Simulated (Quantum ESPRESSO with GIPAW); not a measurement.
# 27Al and 7Li NMR of LiAlH4, calculated

Aim: the magnetic shielding of every site in LiAlH4.

Method: DFT, PBEsol, plane-wave PAW (pslibrary 1.0.0 recipes), scalar-relativistic, GIPAW; a patched development version of the program, in Quantum ESPRESSO with GIPAW 8.0dev (patched build).

### 1. Starting point

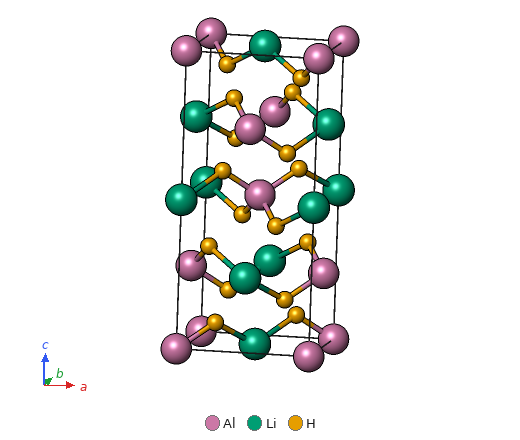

The starting structure, seen slightly off an axis (aluminium pink, lithium teal, hydrogen orange). This picture shows the conventional cell, with its axes. Bonds to atoms that aren't drawn are left out. Some periodic images of atoms are drawn too.

The cell is a computed entry of the Materials Project; it need not be the form that is stable at ambient conditions.

This structure had its atoms relaxed beforehand (DFT, PBEsol, plane-wave PAW (pslibrary 1.0.0 recipes), Quantum ESPRESSO with GIPAW), starting from the database entry, since shieldings follow bond lengths closely.

### 2. The SCF step

First the ground state. The response equations take the occupied wavefunctions as exact, so conv_thr is set much tighter than for an energy. No empty states are asked for: the response is solved without them. The mesh has a spacing of 0.33 Å⁻¹ at most. The PAW files were made with ld1.x from the pslibrary 1.0.0 recipes, with GIPAW reconstruction switched on.

The input, scf.in:

```
&control
  calculation = 'scf'
  prefix = 'x'
  outdir = './tmp/'
  pseudo_dir = './'
/
&system
  ibrav = 0
  nat = 12
  ntyp = 3
  ecutwfc = 55
  ecutrho = 330
  nbnd = 10
/
&electrons
  conv_thr = 1.0d-10
  mixing_beta = 0.7
  electron_maxstep = 100
/
ATOMIC_SPECIES
  Al 26.982 Al.pbesol-n-kjpaw_psl.1.0.0-gipaw.UPF
  Li 6.940 Li.pbesol-sl-kjpaw_psl.1.0.0-gipaw.UPF
  H 1.008 H.pbesol-kjpaw_psl.1.0.0-gipaw.UPF
CELL_PARAMETERS angstrom
  -2.28787800 2.28787800 5.10906000
  2.28787800 -2.28787800 5.10906000
  2.28787800 2.28787800 -5.10906000
ATOMIC_POSITIONS crystal
  Al 0.00000000 -0.00000000 -0.00000000
  Al 0.75000000 0.25000000 0.50000000
  Li 0.50000000 0.50000000 0.00000000
  Li 0.25000000 0.75000000 0.50000000
  H 0.49049787 0.91038492 0.07044868
  H 0.83993623 0.42004919 0.92955132
  H 0.66038492 0.08993623 0.91988705
  H 0.17004919 0.74049787 0.08011295
  H 0.25950213 0.33961508 0.42955132
  H 0.91006377 0.82995081 0.57044868
  H 0.08961508 0.16006377 0.58011295
  H 0.57995081 0.50950213 0.41988705
K_POINTS automatic
  6 6 6 0 0 0
```

Started as:

```sh
mpirun -np 4 pw.x -nk 4 -in scf.in > scf.out
```

The log of the run:

```text
using ibrav=0 with symmetry is DISCOURAGED, use correct ibrav instead

     bravais-lattice index     =            0
     lattice parameter (alat)  =      11.4280  a.u.
     unit-cell volume          =     721.8772 (a.u.)^3
     number of atoms/cell      =           12
     number of atomic types    =            3
     number of electrons       =        20.00
     number of Kohn-Sham states=           10
     kinetic-energy cutoff     =      55.0000  Ry
     charge density cutoff     =     330.0000  Ry
     scf convergence threshold =      1.0E-10
     mixing beta               =       0.7000
     number of iterations used =            8  plain     mixing
     Exchange-correlation= SLA-PW-PSX-PSC
                           (   1   4  10   8   0   0   0)
[...]
Al                3.00    26.98200     Al( 1.00)
     Li                3.00     6.94000     Li( 1.00)
     H                 1.00     1.00800     H ( 1.00)

      8 Sym. Ops., with inversion, found ( 4 have fractional translation)
[...]
number of k points=    36
[...]
Dense  grid:    72931 G-vectors     FFT dimensions: (  72,  72,  72)

     Smooth grid:    39717 G-vectors     FFT dimensions: (  60,  60,  54)

     Initial potential from superposition of free atoms

     starting charge      19.9859, renormalised to      20.0000
     Starting wfcs are   26 randomized atomic wfcs

     Self-consistent Calculation

     iteration #  1     ecut=    55.00 Ry     beta= 0.70
     Davidson diagonalization with overlap
     ethr =  1.00E-02,  avg # of iterations =  2.0

     total energy              =    -116.13627274 Ry
     estimated scf accuracy    <       0.43075692 Ry

     iteration #  2     ecut=    55.00 Ry     beta= 0.70
     Davidson diagonalization with overlap
     ethr =  2.15E-03,  avg # of iterations =  2.1

     total energy              =    -116.17671744 Ry
     estimated scf accuracy    <       0.01096609 Ry

     iteration #  3     ecut=    55.00 Ry     beta= 0.70
     Davidson diagonalization with overlap
     ethr =  5.48E-05,  avg # of iterations =  7.2

     total energy              =    -116.19267408 Ry
     estimated scf accuracy    <       0.00120260 Ry

[...]
total energy              =    -116.19298096 Ry
[...]
iteration # 10     ecut=    55.00 Ry     beta= 0.70
     Davidson diagonalization with overlap
     ethr =  4.50E-11,  avg # of iterations =  2.0

     total energy              =    -116.19298097 Ry
     estimated scf accuracy    <          2.6E-10 Ry

     iteration # 11     ecut=    55.00 Ry     beta= 0.70
     Davidson diagonalization with overlap
     ethr =  1.29E-12,  avg # of iterations =  4.9

     End of self-consistent calculation
     [one-electron energies left out]

!    total energy              =    -116.19298097 Ry
     total all-electron energy =     -1008.548960 Ry
     estimated scf accuracy    <          3.9E-11 Ry

     The total energy is the sum of the following terms:
     one-electron contribution =     -13.46830095 Ry
     hartree contribution      =       9.35131198 Ry
     xc contribution           =     -17.63658753 Ry
     ewald contribution        =     -27.23683848 Ry
     one-center paw contrib.   =     -67.20256599 Ry

     convergence has been achieved in  11 iterations
[...]
JOB DONE.
```

Run time: 47 s. Hardware: 4 MPI ranks of Intel Xeon Platinum 8375C at 2.90GHz (Ice Lake), shared host; peak memory 0.73 GiB.

It converged in 11 cycles to an estimated accuracy of 4e-11 Ry, on 36 irreducible k-points.

### 3. Shieldings

A uniform field breaks periodicity, so gipaw.x applies it as a wave of small q and takes the limit. It solves for the first-order states, builds the induced current and gets the field at each nucleus by Biot–Savart; the PAW spheres add what the smooth waves miss near the nuclei. pawproj makes the reconstruction use the PAW data sets' own projectors.

The input, nmr.in:

```
&inputgipaw
  job = 'nmr'
  prefix = 'x'
  tmp_dir = './tmp/'
  restart_mode = 'from_scratch'
  verbosity = 'low'
  q_gipaw = 0.01
  spline_ps = .true.
  conv_threshold = 1.0d-11
  use_nmr_macroscopic_shape = .false.
  pawproj(1) = .true.
  pawproj(2) = .true.
  pawproj(3) = .true.
/
```

Started as:

```sh
mpirun -np 4 gipaw.x -in nmr.in > nmr.out
```

The log of the run:

```text
[banner, memory and clock lines left out]
[a note of our patched build left out]

     Parallelizing q-star over 1 images

     IMPORTANT: XC functional enforced from input :
     Exchange-correlation= PBESOL
                           (   1   4  10   8   0   0   0)
     Any further DFT definition will be discarded
     Please, verify this is what you really want

[...]
projs nearly linearly dependent: l=0  n1,n2= 1, 2  s=  0.99970544
[...]
alpha_pv=     87.8957 eV

     spline_ps is .false., expect some extrapolation errors

     q-space interpolation up to    66.00 Rydberg

     GIPAW job: nmr
     NMR macroscopic correction: no
[...]
Computing the magnetic susceptibility     isolve=0    ethr=  0.1000E-10
     Starting from scratch
     k-point #    1 of    36      pool #  1    cpu time:       3.3
[...]
End of magnetic susceptibility calculation

     f-sum rule (1st term):
           -17.6695          0.0001          0.0000
            -0.0001        -17.6695          0.0000
             0.0000          0.0000        -17.6667

     f-sum rule (2nd term):
             0.0194         -0.0001         -0.0000
             0.0001          0.0194         -0.0000
             0.0000          0.0000          0.0158

     f-sum rule (should be   -17.6497):
           -17.6501          0.0000          0.0000
            -0.0000        -17.6501         -0.0000
             0.0000          0.0000        -17.6509

[... susceptibilities left out ...]
     Contributions to the NMR chemical shifts: -------------------------------

     Macroscopic shape contribution in ppm:                    0.00
             0.0000          0.0000          0.0000
             0.0000          0.0000          0.0000
             0.0000          0.0000          0.0000

     Core contribution in ppm:

     Atom  1  Al  pos: ( -0.000000  0.000000  0.000000)  core sigma:         765.91
     Atom  2  Al  pos: (  0.000000  0.378323  0.422417)  core sigma:         765.91
     Atom  3  Li  pos: (  0.000000  0.000000  0.844833)  core sigma:           0.00
     Atom  4  Li  pos: (  0.378323  0.000000  0.422417)  core sigma:           0.00
     Atom  5  H   pos: (  0.185505 -0.132201  1.123995)  core sigma:           0.00
     Atom  6  H   pos: (  0.192818  0.510524  0.279162)  core sigma:           0.00
     Atom  7  H   pos: (  0.132201  0.563828 -0.143255)  core sigma:           0.00
     Atom  8  H   pos: (  0.246122 -0.185505  0.701578)  core sigma:           0.00
     Atom  9  H   pos: (  0.192818  0.132201  0.143255)  core sigma:           0.00
     Atom 10  H   pos: (  0.185505  0.246123  0.988088)  core sigma:           0.00
     Atom 11  H   pos: (  0.246123  0.192818 -0.279162)  core sigma:           0.00
     Atom 12  H   pos: (  0.132201  0.185505  0.565672)  core sigma:           0.00

     Bare contribution in ppm:

     Atom  1  Al  pos: ( -0.000000  0.000000  0.000000)  bare sigma:         -10.86
[...]
Atom  2  Al  pos: (  0.000000  0.378323  0.422417)  bare sigma:         -10.86
[...]
Atom  3  Li  pos: (  0.000000  0.000000  0.844833)  bare sigma:          18.11
[...]
Atom  4  Li  pos: (  0.378323  0.000000  0.422417)  bare sigma:          18.11
[...]
Atom  5  H   pos: (  0.185505 -0.132201  1.123995)  bare sigma:          20.72
[...]
Atom  6  H   pos: (  0.192818  0.510524  0.279162)  bare sigma:          20.72
[...]
Atom  7  H   pos: (  0.132201  0.563828 -0.143255)  bare sigma:          20.72
[...]
Atom  8  H   pos: (  0.246122 -0.185505  0.701578)  bare sigma:          20.72
[...]
Atom  9  H   pos: (  0.192818  0.132201  0.143255)  bare sigma:          20.72
[...]
Atom 10  H   pos: (  0.185505  0.246123  0.988088)  bare sigma:          20.72
[...]
Atom 11  H   pos: (  0.246123  0.192818 -0.279162)  bare sigma:          20.72
[...]
Atom 12  H   pos: (  0.132201  0.185505  0.565672)  bare sigma:          20.72
[...]
Diamagnetic contribution in ppm:

     Atom  1  Al  pos: ( -0.000000  0.000000  0.000000)  dia sigma:           2.30
[...]
Atom  2  Al  pos: (  0.000000  0.378323  0.422417)  dia sigma:           2.30
[...]
Atom  3  Li  pos: (  0.000000  0.000000  0.844833)  dia sigma:          70.71
[...]
Atom  4  Li  pos: (  0.378323  0.000000  0.422417)  dia sigma:          70.71
[...]
Atom  5  H   pos: (  0.185505 -0.132201  1.123995)  dia sigma:           0.98
[...]
Atom  6  H   pos: (  0.192818  0.510524  0.279162)  dia sigma:           0.98
[...]
Atom  7  H   pos: (  0.132201  0.563828 -0.143255)  dia sigma:           0.98
[...]
Atom  8  H   pos: (  0.246122 -0.185505  0.701578)  dia sigma:           0.98
[...]
Atom  9  H   pos: (  0.192818  0.132201  0.143255)  dia sigma:           0.98
[...]
Atom 10  H   pos: (  0.185505  0.246123  0.988088)  dia sigma:           0.98
[...]
Atom 11  H   pos: (  0.246123  0.192818 -0.279162)  dia sigma:           0.98
[...]
Atom 12  H   pos: (  0.132201  0.185505  0.565672)  dia sigma:           0.98
[...]
Paramagnetic contribution in ppm:

     Atom  1  Al  pos: ( -0.000000  0.000000  0.000000)  para sigma:        -267.01
[...]
Atom  2  Al  pos: (  0.000000  0.378323  0.422417)  para sigma:        -267.01
[...]
Atom  3  Li  pos: (  0.000000  0.000000  0.844833)  para sigma:          -1.18
[...]
Atom  4  Li  pos: (  0.378323  0.000000  0.422417)  para sigma:          -1.18
[...]
Atom  5  H   pos: (  0.185505 -0.132201  1.123995)  para sigma:           0.00
[...]
Atom  6  H   pos: (  0.192818  0.510524  0.279162)  para sigma:           0.00
[...]
Atom  7  H   pos: (  0.132201  0.563828 -0.143255)  para sigma:           0.00
[...]
Atom  8  H   pos: (  0.246122 -0.185505  0.701578)  para sigma:           0.00
[...]
Atom  9  H   pos: (  0.192818  0.132201  0.143255)  para sigma:           0.00
[...]
Atom 10  H   pos: (  0.185505  0.246123  0.988088)  para sigma:           0.00
[...]
Atom 11  H   pos: (  0.246123  0.192818 -0.279162)  para sigma:           0.00
[...]
Atom 12  H   pos: (  0.132201  0.185505  0.565672)  para sigma:           0.00
[...]
Paramagnetic US occ-occ contribution in ppm:

     Atom  1  Al  pos: ( -0.000000  0.000000  0.000000)  para_oo sigma:          -0.03
[...]
Atom  2  Al  pos: (  0.000000  0.378323  0.422417)  para_oo sigma:          -0.03
[...]
Atom  3  Li  pos: (  0.000000  0.000000  0.844833)  para_oo sigma:           0.00
[...]
Atom  4  Li  pos: (  0.378323  0.000000  0.422417)  para_oo sigma:           0.00
[...]
Atom  5  H   pos: (  0.185505 -0.132201  1.123995)  para_oo sigma:           0.00
[...]
Atom  6  H   pos: (  0.192818  0.510524  0.279162)  para_oo sigma:           0.00
[...]
Atom  7  H   pos: (  0.132201  0.563828 -0.143255)  para_oo sigma:           0.00
[...]
Atom  8  H   pos: (  0.246122 -0.185505  0.701578)  para_oo sigma:           0.00
[...]
Atom  9  H   pos: (  0.192818  0.132201  0.143255)  para_oo sigma:           0.00
[...]
Atom 10  H   pos: (  0.185505  0.246123  0.988088)  para_oo sigma:           0.00
[...]
Atom 11  H   pos: (  0.246123  0.192818 -0.279162)  para_oo sigma:           0.00
[...]
Atom 12  H   pos: (  0.132201  0.185505  0.565672)  para_oo sigma:           0.00
[...]
Paramagnetic US L_R Q_R contribution in ppm:

     Atom  1  Al  pos: ( -0.000000  0.000000  0.000000)  para_lq sigma:           6.94
[...]
Atom  2  Al  pos: (  0.000000  0.378323  0.422417)  para_lq sigma:           6.94
[...]
Atom  3  Li  pos: (  0.000000  0.000000  0.844833)  para_lq sigma:          -0.09
[...]
Atom  4  Li  pos: (  0.378323  0.000000  0.422417)  para_lq sigma:          -0.09
[...]
Atom  5  H   pos: (  0.185505 -0.132201  1.123995)  para_lq sigma:           0.00
[...]
Atom  6  H   pos: (  0.192818  0.510524  0.279162)  para_lq sigma:           0.00
[...]
Atom  7  H   pos: (  0.132201  0.563828 -0.143255)  para_lq sigma:           0.00
[...]
Atom  8  H   pos: (  0.246122 -0.185505  0.701578)  para_lq sigma:           0.00
[...]
Atom  9  H   pos: (  0.192818  0.132201  0.143255)  para_lq sigma:           0.00
[...]
Atom 10  H   pos: (  0.185505  0.246123  0.988088)  para_lq sigma:           0.00
[...]
Atom 11  H   pos: (  0.246123  0.192818 -0.279162)  para_lq sigma:           0.00
[...]
Atom 12  H   pos: (  0.132201  0.185505  0.565672)  para_lq sigma:           0.00
[...]
Total NMR chemical shifts in ppm: ---------------------------------------
     (adopting the Simpson convention for anisotropy and asymmetry)-----------

     Atom  1  Al  pos: ( -0.000000  0.000000  0.000000)  Total sigma:         497.25
           490.7371         -4.1634         -0.0000
             4.1634        490.7371          0.0000
            -0.0000         -0.0000        510.2752

     Al      1    anisotropy:     19.54    eta:    0.0000
[...]
Atom  2  Al  pos: (  0.000000  0.378323  0.422417)  Total sigma:         497.25
[... its tensor is left out ...]
     Atom  3  Li  pos: (  0.000000  0.000000  0.844833)  Total sigma:          87.55
            87.2641         -0.1312         -0.0000
             0.1312         87.2641          0.0000
             0.0000          0.0000         88.1091

     Li      3    anisotropy:      0.85    eta:    0.0000
[...]
Atom  4  Li  pos: (  0.378323  0.000000  0.422417)  Total sigma:          87.55
[... its tensor is left out ...]
     Atom  5  H   pos: (  0.185505 -0.132201  1.123995)  Total sigma:          21.70
            21.3727         -0.3367         -0.0151
            -0.3361         22.0863          0.5745
            -0.0311          0.4211         21.6430

     H       5    anisotropy:      1.18    eta:    0.4027
[...]
Atom  6  H   pos: (  0.192818  0.510524  0.279162)  Total sigma:          21.70
[... its tensor is left out ...]
     Atom  7  H   pos: (  0.132201  0.563828 -0.143255)  Total sigma:          21.70
[... its tensor is left out ...]
     Atom  8  H   pos: (  0.246122 -0.185505  0.701578)  Total sigma:          21.70
[... its tensor is left out ...]
     Atom  9  H   pos: (  0.192818  0.132201  0.143255)  Total sigma:          21.70
[... its tensor is left out ...]
     Atom 10  H   pos: (  0.185505  0.246123  0.988088)  Total sigma:          21.70
[... its tensor is left out ...]
     Atom 11  H   pos: (  0.246123  0.192818 -0.279162)  Total sigma:          21.70
[... its tensor is left out ...]
     Atom 12  H   pos: (  0.132201  0.185505  0.565672)  Total sigma:          21.70
[... its tensor is left out ...]
```

Wall time 8.6 min (4 MPI ranks); peak memory 0.5 GiB.

The f-sum rule is met to 0.0012 of 17.6 (0.007 %). Converged shieldings require that this miss be small, but a small miss does not prove them.

From the symmetric part of each tensor, with principal values σ11 ≤ σ22 ≤ σ33: σ_iso is their mean, the span is σ33 − σ11 and the skew 3(σ_iso − σ22)/span. (gipaw.x prints an anisotropy in another convention.)

| site | atom no. | atoms in cell | σ_iso (ppm) | span (ppm) | skew |
| --- | --- | --- | --- | --- | --- |
| Al | 1 | 2 | 497.2 | 19.5 | 1.00 |
| Li | 3 | 2 | 87.55 | 0.84 | 1.00 |
| H | 5 | 8 | 21.70 | 1.34 | 0.53 |

The macroscopic shape term is switched off. For a spherical sample the valence susceptibility of this run would add about 4 ppm to every site, a rough estimate, since the susceptibility converges slowly and lacks part of the PAW terms. Differences within the crystal don't depend on it, but shieldings of different compounds can't be compared to better than a few ppm without it.

An axis of order three or more runs through Al and Li, so two principal values coincide and the skew is ±1. In this run the largest span is that of Al (site symmetry -4), with principal values 490.7, 490.7 and 510.3 ppm.

27Al and 7Li also have a quadrupolar coupling here. It is not given: on PAW files the efg job of this gipaw.x leaves out the augmentation charge of neighbouring atoms and can miss by tens of per cent.

### 4. NMR parameters by site

A shielding is counted from the bare nucleus and a shift from a reference compound, with the opposite sign. A fitted line does better than one reference, as its slope takes up part of the functional's error. For ¹H and ⁷Li, with little paramagnetic shielding, slope and scatter come mostly from geometry, vibration and the shape term.

Shifts follow from reference lines fitted to measured solids with this functional and these files. 27Al bound to N, or without O or F neighbours: δ = (541.4 − σ) / 0.839, zero at aqueous Al3+, fitted to 4 measured values, from AlCl3, AlN, AlP and KAlH4, with a scatter of 2.1 ppm r.m.s., with σ taken with the shape term of a sphere (3.6 ppm here); 7Li: δ = (87.45 − σ), zero at aqueous Li+, fitted to 8 measured values, from Li2CO3, Li2O, Li2S, Li2Si2O5, LiBr, LiCl, LiF and LiPF6, with a scatter of 0.96 ppm r.m.s., with σ taken with the shape term of a sphere (3.6 ppm here); 1H: δ = (29.71 − σ) / 1.204, zero at TMS, fitted to 11 measured values, from Ca(BH4)2, Ca(OH)2, CsH2PO4, LiBH4, LiH, MgH2, NaH, NaOH and NH4H2PO4, with a scatter of 0.61 ppm r.m.s., with σ taken with the shape term of a sphere (3.6 ppm here). Kinds of site that fitted badly were split off after the misses were seen, so the scatter is that of the points kept.

Covalently bonded atoms count as neighbours within 1.18 times the sum of their radii. Otherwise a cation's neighbours lie within 1.2 times its shortest bond (1.3 for large cations, each anion's radius taken off where they differ), and an anion's are the cations that count it.

| site | atom no. | atoms in cell | surroundings | bonds (Å) | δ_iso (ppm) |
| --- | --- | --- | --- | --- | --- |
| Al | 1 | 2 | AlH4 | 1.658 | 48.4 |
| Li | 3 | 2 | LiH8 | 2.06 to 2.18 | -3.66 |
| H | 5 | 8 | bound to Al | 1.658 | 3.69 |

Simulated spectrum, 1H MAS at 25 kHz, 23.5 T (1000.6 MHz), lines broadened by 0.5 ppm; rigid lattice, with dipolar and J couplings left out: a single narrow line at 3.69 ppm.

### 5. What came out

```
27Al shift : 48.4 ppm
7Li shift  : -3.66 ppm
1H shift   : 3.69 ppm
```

27Al has one site (AlH4), with isotropic shift 48.4 ppm. 7Li has one site (LiH8), with isotropic shift -3.66 ppm. No sound run at another cutoff or mesh is at hand, so convergence rests on the f-sum rule and on experience with these files. Hydrogen's values are less sure: spans of ¹H carry errors of some ppm on PAW files, the bulk susceptibility matters on its narrow scale, and it is treated as a fixed classical nucleus at 0 K. This build of gipaw.x prints that it is not audited and that its numbers are no references by themselves. It also reports spline_ps as false although the input sets it; why was not traced. pw.x warned of eigenvalues not converged in some cycles of 1 ground-state run, which then met the threshold.

[Banner, clock, file and message-heading lines were taken out of the pw.x and gipaw.x logs.]

[Logs are printed without paths, hosts, clocks, repeated set-up lines and the standing remarks that a program may print on its own settings, such as how far it seeks lower states.]

[Hosts, paths, dates, database ids (printed as entryN), source tags and the programs' standing remarks are cut or masked in the printed files.]

[Where no reference line passes its bar on scatter, no shift is given, so a measured shift of this compound may stand uncompared.]
